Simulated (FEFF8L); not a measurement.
# EXAFS of BaCo₂As₂ at the As K edge

BaCo₂As₂, tetragonal, space group I4/mmm (No. 139), with a = 4.002 Å and c = 12.391 Å. The EXAFS of the As atoms was computed with FEFF from the structure: scattering paths within 4.8 Å, amplitude factor 0.9. Left: the oscillations, weighted by k². Right: the size of their Fourier transform over k from 3 to 14.5 1/Å. Ticks at the foot mark the neighbours' distances.

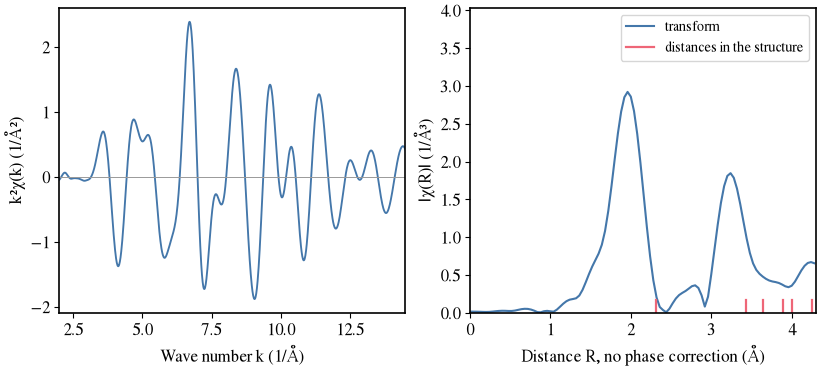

The transform's highest peak stands at 1.96 Å, 0.35 Å short of the nearest shell (four Co at 2.31 Å): without a phase correction peaks appear at too small a distance. Farther out follow four Ba at 3.43 Å, four As at 3.65 Å and one As at 3.89 Å. Thermal motion is put in for 150 K by a Debye model, whose Debye temperature of 280 K is assumed. As all pairs share one Debye temperature, stiff bonds come out too soft and soft ones too stiff. The cell is a computed one, so distances may differ a little from measured ones.

The run (FEFF8L, EXAFS paths, BaCo2As2, core hole full) took 15 s on 1 thread of Intel Xeon Platinum 8488C (Sapphire Rapids), shared host.
